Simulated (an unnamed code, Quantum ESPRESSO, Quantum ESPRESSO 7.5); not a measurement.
**Band offsets of the AlP/GaP(110) superlattice, 5 + 5 layers, a = 5.4 Å**

How do the band edges meet in the AlP/GaP(110) superlattice, 5 + 5 layers, a = 5.4 Å?

Method: plane-wave DFT, LDA, GBRV ultrasoft pseudopotentials (cross-check by the unnamed code with PAW datasets), in Quantum ESPRESSO 7.5.

**What experiment says.**

For AlP/GaP (heterojunction), “Band offsets of semiconductor heterostructures: a hybrid density functional study” (2010, arxiv:1007.2635) quotes earlier work: valence-band offset (valence top of GaP over that of AlP) 0.55 eV.

### Step 1. The structure

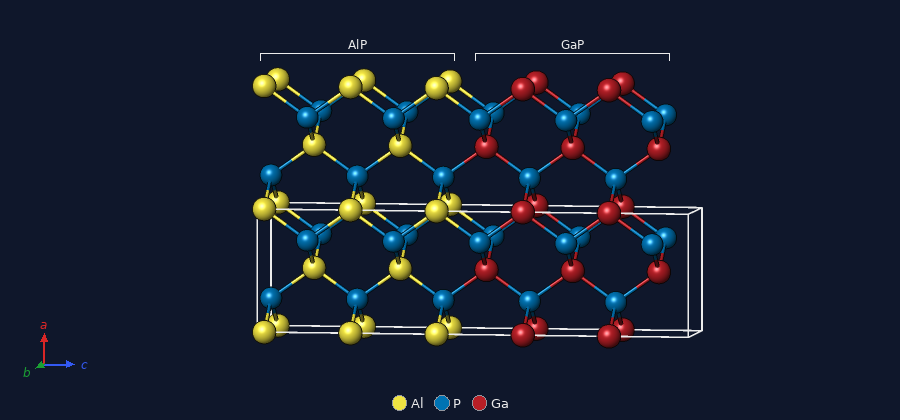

The starting structure, seen from the side, with the c axis across the page (aluminium yellow, phosphorus blue, gallium red). 2×1×1 cells are drawn. Some periodic images of atoms are drawn too.

The cell holds 20 atoms: 5 Al, 10 P and 5 Ga. Its edges and angles: a = 5.400 Å, b = 3.818 Å, c = 19.092 Å, α = 90.0°, β = 90.0°, γ = 90.0°. Regions: AlP, 10 atoms (5 Al and 5 P); GaP, 10 atoms (5 Ga and 5 P). The structure's axis is c.

### Step 2. The superlattice in the unnamed code, atoms held

The atoms stay on the ideal cubic sites, so that each half of the superlattice is the very crystal whose bulk edges are computed below.

The input, input.yaml:

```yaml
crystal:
  lattice:
    - [5.4, 0.0, 0.0]
    - [0.0, 3.8183766184, 0.0]
    - [0.0, 0.0, 19.091883092]
  atoms:
    - { symbol: Al, position: [0.0, 0.0, 0.0] }
    - { symbol: P, position: [0.25, 0.5, 0.0] }
    - { symbol: Al, position: [0.5, 0.5, 0.1] }
    - { symbol: P, position: [0.75, 0.0, 0.1] }
    - { symbol: Al, position: [0.0, 0.0, 0.2] }
    - { symbol: P, position: [0.25, 0.5, 0.2] }
    - { symbol: Al, position: [0.5, 0.5, 0.3] }
    - { symbol: P, position: [0.75, 0.0, 0.3] }
    - { symbol: Al, position: [0.0, 0.0, 0.4] }
    - { symbol: P, position: [0.25, 0.5, 0.4] }
    - { symbol: Ga, position: [0.5, 0.5, 0.5] }
    - { symbol: P, position: [0.75, 0.0, 0.5] }
    - { symbol: Ga, position: [0.0, 0.0, 0.6] }
    - { symbol: P, position: [0.25, 0.5, 0.6] }
    - { symbol: Ga, position: [0.5, 0.5, 0.7] }
    - { symbol: P, position: [0.75, 0.0, 0.7] }
    - { symbol: Ga, position: [0.0, 0.0, 0.8] }
    - { symbol: P, position: [0.25, 0.5, 0.8] }
    - { symbol: Ga, position: [0.5, 0.5, 0.9] }
    - { symbol: P, position: [0.75, 0.0, 0.9] }
kpoints:
  mp_grid: { grid: [6, 8, 1] }
hamiltonian:
  xc: lda
scf:
  occupations: { method: fermi_dirac, width: 0.02 }
  convergence: { dr2_threshold: 1.0e-08 }
output:
  eigenvalues: true
  write_potential: true
  write_density: true
  volumetric_format: npy
checkpoint:
  write: relax.run
  compress: false
  write_wavefunctions: false
```

Command:

```bash
> dft run input.yaml --threads 4 --pin off --max-ram 8192MiB --backend cpu --events-out ev --progress --plain --runs-dir out
```

Numbers of over 12 decimals in the logs are rounded to 6 here.

Log:

```text
Engine: dft, aarch64-unknown-linux-gnu
Pseudopotentials: kind: paw
Pseudopotential: Al, paw, valence charge 3, recommended cutoff 420 eV (normal), Al.paw
Pseudopotential: P, paw, valence charge 5, recommended cutoff 420 eV (normal), P.paw
Pseudopotential: Ga, paw, valence charge 13, recommended cutoff 420 eV (normal), Ga.paw
Functional definition: SPW92
  exchange = slater_x
  correlation = pw_c
Crystal: 20 atoms, lattice volume = 393.660 Å³
Basis set: ecut = 420 eV, 7665 PW (Γ)
Bands: 85, of which v1, the nominal top of the filled ones, is band 65 counted from 1 (64 counted from 0)
Symmetry: 4 space group operations
Space group: Pmm2 (ITA 25), of the structure as read, at distance tolerance 7.3e-5 Å
k-points: 20 of 48 (time reversal used)
Non-local potential: Al, projectors of the file, l = 0: 2, l = 1: 2, l = 2: 1
Non-local potential: P, projectors of the file, l = 0: 2, l = 1: 2, l = 2: 2
Non-local potential: Ga, projectors of the file, l = 0: 2, l = 1: 2, l = 2: 3, l = 3: 1
PAW form: soft (Blöchl's): semilocal exchange-correlation on the pseudo side does not see the compensation charge
PAW frozen core: Al, regenerated for the run's functional, and the local potential with it (the file was generated under x = pbe(κ = 0.804, μ = 0.219515), c = pbe(β = 0.066725))
PAW frozen core: P, regenerated for the run's functional, and the local potential with it (the file was generated under x = pbe(κ = 0.804, μ = 0.219515), c = pbe(β = 0.066725))
PAW frozen core: Ga, regenerated for the run's functional, and the local potential with it (the file was generated under x = pbe(κ = 0.804, μ = 0.219515), c = pbe(β = 0.066725))
PAW one-centre angular grid: Al, 110 points (default); XC on 64 Gauss nodes
PAW one-centre angular grid: P, 110 points (default); XC on 64 Gauss nodes
PAW one-centre angular grid: Ga, 590 points (default); XC on 64 Gauss nodes
Initial density: superposition of atomic densities (neutral atoms: chi_scale 0, normalization atom), corrected by the library's trained network
Initial wavefunctions: pseudopotential atomic-orbital guess
Functional: x = slater, c = lda
SCF iter   1: F=—  HF=-28368.973892 eV  |F-HF|=—  |Δ(HF+E_count)|=         —  Δρ=5.62e-3  dr2=1.22e-1  ethr=1.77e-3  ⟨swp⟩=9.0  Hψ=8118  notcnv=0  defer=52
preconditioner: auto → Resta (q_TF=auto, 2.268 Å⁻¹)  ε∞=4.0  [insulator: Δε(μ)=1.180 eV  Ē_g=12.320 eV  σ=0.020 eV  W_gap=1.00  n_scr=80 (ndim 8)  ℏωp=21.3 eV  f_vac=0.000  D(μ)=0.00/eV (n_scr^D=0)  ε∞_Penn≈4.0]
SCF iter   2: F=—  HF=-28368.947368 eV  |F-HF|=—  |Δ(HF+E_count)|=   2.65e-2  Δρ=2.81e-3  dr2=2.61e-2  ethr=9.40e-5  ⟨swp⟩=2.5  Hψ=2592  notcnv=0  defer=280
SCF iter   3: F=—  HF=-28368.941585 eV  |F-HF|=—  |Δ(HF+E_count)|=   5.78e-3  Δρ=6.13e-4  dr2=4.25e-3  ethr=2.01e-5  ⟨swp⟩=2.4  Hψ=2320  notcnv=0  defer=280
SCF iter   4: F=—  HF=-28368.941072 eV  |F-HF|=—  |Δ(HF+E_count)|=   5.14e-4  Δρ=2.14e-4  dr2=2.47e-4  ethr=3.27e-6  ⟨swp⟩=2.6  Hψ=2409  notcnv=0  defer=280
SCF iter   5: F=—  HF=-28368.941076 eV  |F-HF|=—  |Δ(HF+E_count)|=   4.32e-6  Δρ=4.98e-5  dr2=1.42e-5  ethr=1.90e-7  ⟨swp⟩=2.3  Hψ=2602  notcnv=0  defer=280
SCF iter   6: F=—  HF=-28368.941081 eV  |F-HF|=—  |Δ(HF+E_count)|=   5.22e-6  Δρ=2.76e-5  dr2=2.56e-6  ethr=1.09e-8  ⟨swp⟩=2.0  Hψ=2750  notcnv=0  defer=280
SCF iter   7: F=—  HF=-28368.940861 eV  |F-HF|=—  |Δ(HF+E_count)|=   2.21e-4  Δρ=7.02e-6  dr2=3.00e-7  ethr=1.97e-9  ⟨swp⟩=2.0  Hψ=3000  notcnv=0  defer=280
SCF iter   8: F=—  HF=-28368.940861 eV  |F-HF|=—  |Δ(HF+E_count)|=   2.19e-8  Δρ=1.77e-6  dr2=1.55e-8  ethr=2.31e-10  ⟨swp⟩=2.1  Hψ=2732  notcnv=0  defer=280
SCF iter   9: F=-28368.940861 eV  HF=-28368.940861 eV  |F-HF|=9.71e-10  |Δ(HF+E_count)|=  3.46e-10  Δρ=5.58e-7  dr2=1.51e-9  ethr=7.69e-12  ⟨swp⟩=12.7  Hψ=7218  notcnv=0
SCF 1 converged in 9 iterations: F = -28368.940861 eV  dr2 = 1.51e-9
  greatest PAW one-centre occupation: 0.994 electrons in one spin orbital (limit 2), on the Ga atom at site 18 (counted from 0), in its partial waves of l = 2
SCF converged after 9 iterations
Free energy (F): -28368.940861 eV
Harris-Foulkes:  -28368.940861 eV  (|F-HF|=9.71e-10)
Internal energy: -28368.940861 eV  (E = F + TS)
E sigma→0 (E₀):  -28368.940861 eV
Fermi energy:    6.942798 eV
--- Per-component energies (eV) ---
  E_band       = -307.786149
  E_kinetic    = 1413.599878
  E_local      = -20515.484547  (includes V_loc(G=0)·N_el)
  E_nonlocal   = 2545.134548
  E_hartree    = 9739.229089
  E_xc         = -1158.781754
  E_vxc        = -1056.195627  (∫ρ·V_xc dr)
  E_paw        = -17182.752453  (= ΣΔE_a)
  E_vpaw       = -2173.294625  (= ΣTr[D̂ρ^β])
  E_aug_tail   = -0.000601  (compensation charges beyond the density's cutoff)
  E_ewald      = -3219.979518
  E_core_change = 10.094497  (= ΣΔE_core)
  E_smearing   = -0.000000  (= −TS)
  E_closure    = -0.000000  (closes the sum)
  Σ components = -28368.940861   (vs F -28368.940861, Δ=0.00e0)
--- Band table (eV; the first three rows and the last of 20) ---
  k-point 0: bands = [... 61 lower, 6.0992, 6.2141, 6.2280, 6.3602, 7.5255, 8.1368, 8.1487, 8.2455, ... 16 higher]
  k-point 1: bands = [... 61 lower, 5.4345, 5.4808, 5.8769, 6.1689, 7.8783, 8.9447, 9.1005, 9.1347, ... 16 higher]
  k-point 2: bands = [... 61 lower, 4.8459, 4.8611, 4.9821, 5.9928, 8.2916, 8.5106, 8.5554, 8.7818, ... 16 higher]
  k-point 19: bands = [... 61 lower, 5.2131, 5.2173, 5.2282, 5.2315, 8.2339, 8.4320, 9.4541, 9.6519, ... 16 higher]
```

The job ended after 27 s (4 threads of Arm Neoverse V1, shared host; peak memory 1.2 GiB).

Read from the output:

- free energy: -28368.9409 eV
- Fermi energy: 6.943 eV
- gap by band count: 1.165 eV
- symmetry operations: 4

### Step 3. SCF with pw.x of bulk AlP

Each bulk is run alone at the common lattice constant, to place its band edges against its own mean potential.

Level of this step: plane-wave DFT, LDA, GBRV ultrasoft pseudopotentials (Quantum ESPRESSO 7.5).

System of this step: AlP, zinc blende at a = 5.4 Å. Symmetry: F-43m, No. 216, cubic system. Conventional cell: a = 5.400 Å, b = 5.400 Å, c = 5.400 Å, α = 90.00°, β = 90.00°, γ = 90.00°. Al has 4 P at 2.34 Å nearest. Nearest to P lie 4 Al at 2.34 Å. Farther neighbours are not listed.

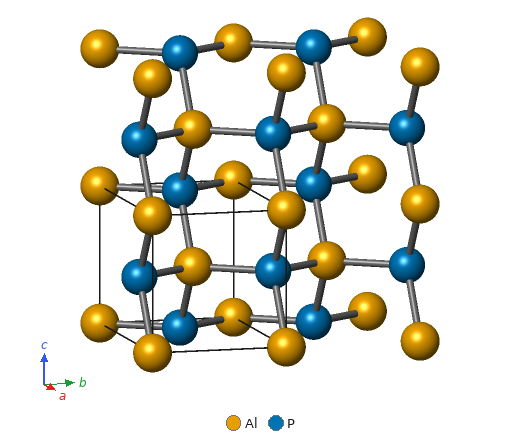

The cell of this step (aluminium orange, phosphorus blue). 1×2×2 cells are drawn. Some periodic images of atoms are drawn too.

The input, a.in:

```
&control
  prefix = 'a'
  outdir = './out'
  pseudo_dir = './pseudo'
  calculation = 'scf'
  tprnfor = .true.
/
&system
  ibrav = 0
  nat = 4
  ntyp = 2
  ecutwfc = 40
  ecutrho = 200
  occupations = 'smearing'
  smearing = 'fd'
  degauss = 0.002
/
&electrons
  conv_thr = 1e-07
  mixing_beta = 0.5
  electron_maxstep = 120
/
ATOMIC_SPECIES
  Al  26.9815  al_lda_v1.uspp.F.UPF
  P   30.9738  p_lda_v1.5.uspp.F.UPF
CELL_PARAMETERS angstrom
  5.40000000000000 0.00000000000000 0.00000000000000
  0.00000000000000 3.81837661840736 0.00000000000000
  0.00000000000000 0.00000000000000 3.81837661840736
ATOMIC_POSITIONS crystal
  Al  0.000000000000 0.000000000000 0.000000000000
  P   0.250000000000 0.500000000000 0.000000000000
  Al  0.500000000000 0.500000000000 0.500000000000
  P   0.750000000000 0.000000000000 0.500000000000
K_POINTS automatic
  6 8 8 0 0 0
```

Command:

```bash
> OMP_NUM_THREADS=1 mpirun -n 4 pw.x -nk 4 -in a.in > a.out
```

Log:

```text
Program PWSCF v.7.5 starts
[citation notice left out]

     Parallel version (MPI & OpenMP), running on       4 processor cores
     Number of MPI processes:                 4
     Threads/MPI process:                     1

     MPI processes distributed on     1 nodes
[...]
Current dimensions of program PWSCF are:
     Max number of different atomic species (ntypx) = 10
     Max number of k-points (npk) =  40000
     Max angular momentum in pseudopotentials (lmaxx) =  4
     Found identity + ( -0.5000 -0.5000 -0.5000) symmetry
     This is a supercell, fractional translations are disabled
     Message from routine setup:
     using ibrav=0 with symmetry is DISCOURAGED, use correct ibrav instead

     K-points division:     npool     =       4
     Subspace diagonalization in iterative solution of the eigenvalue problem:
     a serial algorithm will be used

     G-vector sticks info
     --------------------
     sticks:   dense  smooth     PW     G-vecs:    dense   smooth      PW
     Sum        1165     945    287                25313    18249    3043

     Using Slab Decomposition

     bravais-lattice index     =            0
     lattice parameter (alat)  =      10.2045  a.u.
     unit-cell volume          =     531.3099 (a.u.)^3
     number of atoms/cell      =            4
     number of atomic types    =            2
     number of electrons       =        16.00
     number of Kohn-Sham states=           12
     kinetic-energy cutoff     =      40.0000  Ry
     charge density cutoff     =     200.0000  Ry
     scf convergence threshold =      1.0E-07
     mixing beta               =       0.5000
     number of iterations used =            8  plain     mixing
     Exchange-correlation=  SLA  PZ   NOGX NOGC
                           (   1   1   0   0   0   0   0)

     celldm(1)=  10.204521  celldm(2)=   0.000000  celldm(3)=   0.000000
     celldm(4)=   0.000000  celldm(5)=   0.000000  celldm(6)=   0.000000

     crystal axes: (cart. coord. in units of alat)
               a(1) = (   1.000000   0.000000   0.000000 )
               a(2) = (   0.000000   0.707107   0.000000 )
               a(3) = (   0.000000   0.000000   0.707107 )

     reciprocal axes: (cart. coord. in units 2 pi/alat)
               b(1) = (  1.000000  0.000000  0.000000 )
               b(2) = (  0.000000  1.414214  0.000000 )
               b(3) = (  0.000000  0.000000  1.414214 )

     PseudoPot. # 1 for Al read from file:
     ./pseudo/al_lda_v1.uspp.F.UPF
     Pseudo is Ultrasoft + core correction, Zval =  3.0
     Generated by new atomic code, or converted to UPF format
     Using radial grid of  893 points,  3 beta functions with:
                l(1) =   0
                l(2) =   1
                l(3) =   2
     Q(r) pseudized with  8 coefficients,  rinner =    0.900   0.900   0.900
                                                       0.900   0.900

     PseudoPot. # 2 for P  read from file:
     ./pseudo/p_lda_v1.5.uspp.F.UPF
     Pseudo is Ultrasoft + core correction, Zval =  5.0
     Generated by new atomic code, or converted to UPF format
     Using radial grid of  903 points,  6 beta functions with:
                l(1) =   0
                l(2) =   0
                l(3) =   1
                l(4) =   1
                l(5) =   2
                l(6) =   2
     Q(r) pseudized with  8 coefficients,  rinner =    1.300   1.300   1.300
                                                       1.300   1.300

     atomic species   valence    mass     pseudopotential
     Al                3.00    26.98150     Al( 1.00)
     P                 5.00    30.97380     P ( 1.00)

      8 Sym. Ops. (no inversion) found

   Cartesian axes

     site n.     atom                  positions (alat units)
         1        Al     tau(   1) = (   0.0000000   0.0000000   0.0000000  )
         2        P      tau(   2) = (   0.2500000   0.3535534   0.0000000  )
         3        Al     tau(   3) = (   0.5000000   0.3535534   0.3535534  )
         4        P      tau(   4) = (   0.7500000   0.0000000   0.3535534  )

     number of k points=    60  Fermi-Dirac smearing, width (Ry)=  0.0020
                       cart. coord. in units 2pi/alat
        k(    1) = (   0.0000000   0.0000000   0.0000000), wk =   0.0052083
        k(    2) = (   0.0000000   0.0000000   0.1767767), wk =   0.0208333
        k(    3) = (   0.0000000   0.0000000   0.3535534), wk =   0.0208333
        k(    4) = (   0.0000000   0.0000000   0.5303301), wk =   0.0208333
        k(    5) = (   0.0000000   0.0000000  -0.7071068), wk =   0.0104167
        k(    6) = (   0.0000000   0.1767767   0.1767767), wk =   0.0208333
        k(    7) = (   0.0000000   0.1767767   0.3535534), wk =   0.0416667
        k(    8) = (   0.0000000   0.1767767   0.5303301), wk =   0.0416667
        k(    9) = (   0.0000000   0.1767767  -0.7071068), wk =   0.0208333
        k(   10) = (   0.0000000   0.3535534   0.3535534), wk =   0.0208333
[...]
k(   60) = (  -0.5000000  -0.7071068  -0.7071068), wk =   0.0052083

     Dense  grid:    25313 G-vectors     FFT dimensions: (  45,  36,  36)

     Smooth grid:    18249 G-vectors     FFT dimensions: (  45,  30,  30)

     Initial potential from superposition of free atoms

     starting charge      15.9953, renormalised to      16.0000
     Starting wfcs are   16 randomized atomic wfcs

     Self-consistent Calculation

     iteration #  1     ecut=    40.00 Ry     beta= 0.50
     Davidson diagonalization with overlap
     ethr =  1.00E-02,  avg # of iterations =  3.6

     total energy              =     -44.56015300 Ry
     estimated scf accuracy    <       0.18782766 Ry

     iteration #  2     ecut=    40.00 Ry     beta= 0.50
[...]
total energy              =     -44.58606874 Ry
     estimated scf accuracy    <       0.01491693 Ry

     iteration #  3     ecut=    40.00 Ry     beta= 0.50
[...]
total energy              =     -44.58602053 Ry
     estimated scf accuracy    <       0.00253928 Ry

     iteration #  4     ecut=    40.00 Ry     beta= 0.50
[...]
total energy              =     -44.58617388 Ry
     estimated scf accuracy    <       0.00002537 Ry

     iteration #  5     ecut=    40.00 Ry     beta= 0.50
[...]
c_bands:  1 eigenvalues not converged
[...]
total energy              =     -44.58622308 Ry
     estimated scf accuracy    <       0.00000948 Ry

     iteration #  6     ecut=    40.00 Ry     beta= 0.50
[...]
total energy              =     -44.58622542 Ry
     estimated scf accuracy    <       0.00000029 Ry

     iteration #  7     ecut=    40.00 Ry     beta= 0.50
[...]
total energy              =     -44.58622568 Ry
     estimated scf accuracy    <       0.00000010 Ry

     iteration #  8     ecut=    40.00 Ry     beta= 0.50
[...]
End of self-consistent calculation

          k = 0.0000 0.0000 0.0000 (  2277 PWs)   bands (ev):

    -6.5841  -4.0928  -0.3424   2.9407   2.9407   5.1509   5.1509   5.1509
     6.5308   7.4596   8.5030   9.6411

          k = 0.0000 0.0000 0.1768 (  2271 PWs)   bands (ev):

    -6.4633  -4.0816  -0.2508   2.3222   3.0406   4.3175   4.8531   5.1231
     6.9243   8.2256   9.0048   9.6298

          k = 0.0000 0.0000 0.3536 (  2287 PWs)   bands (ev):

    -6.1124  -4.1226  -0.0407   1.5311   2.8994   3.3282   4.0761   5.0010
     7.4222   9.4150   9.7988  10.0855

          k = 0.0000 0.0000 0.5303 (  2264 PWs)   bands (ev):

    -5.5721  -4.3927   0.1724   1.5147   1.6133   3.0945   3.7632   4.7136
     8.0663   9.4197  10.3471  10.6040

          k = 0.0000 0.0000-0.7071 (  2270 PWs)   bands (ev):

    -4.9378  -4.9378   0.6674   0.6674   2.1648   2.1648   4.2653   4.2653
     8.8279   8.8279  11.1959  11.3220

          k = 0.0000 0.1768 0.1768 (  2285 PWs)   bands (ev):

    -6.3435  -4.0642  -0.1665   2.3551   2.4994   4.0178   4.6480   4.6481
     7.6626   8.6261   8.9991   9.6053

[...]
the Fermi energy is     5.8285 ev

!    total energy              =     -44.58622570 Ry
     estimated scf accuracy    <          1.6E-09 Ry
     smearing contrib. (-TS)   =      -0.00000000 Ry
     internal energy E=F+TS    =     -44.58622570 Ry

     The total energy is F=E-TS. E is the sum of the following terms:
     one-electron contribution =       7.51702802 Ry
     hartree contribution      =       3.59011190 Ry
     xc contribution           =     -20.42598003 Ry
     ewald contribution        =     -35.26738559 Ry

     convergence has been achieved in   8 iterations

     Forces acting on atoms (cartesian axes, Ry/au):

     atom    1 type  1   force =     0.00000000    0.00000000    0.00000000
     atom    2 type  2   force =    -0.00000380    0.00000000    0.00000000
     atom    3 type  1   force =     0.00000000    0.00000000    0.00000000
     atom    4 type  2   force =     0.00000380    0.00000000    0.00000000

     Total force =     0.000005     Total SCF correction =     0.000006
     SCF correction compared to forces is large: reduce conv_thr to get better values

[...]
=------------------------------------------------------------------------------=
   JOB DONE.
=------------------------------------------------------------------------------=
```

Numbers from this step:

```
free energy  : -606.6265 eV
Fermi energy : 5.829 eV
```

The run needed 8 iterations to bring the estimated error under 1e-07 Ry.

[end of part 1 of 7]

[Logs are printed without paths, hosts, clocks, repeated set-up lines and the standing remarks that a program may print on its own settings, such as how far it seeks lower states.]

[Hosts, paths, dates, database ids (printed as entryN), source tags and the programs' standing remarks are cut or masked in the printed files.]

[Maps of the electrostatic potential energy from the unnamed code leave out the sawtooth potential of an applied field or a dipole correction, so their vacuum need not be flat; planar profiles and work functions include it.]
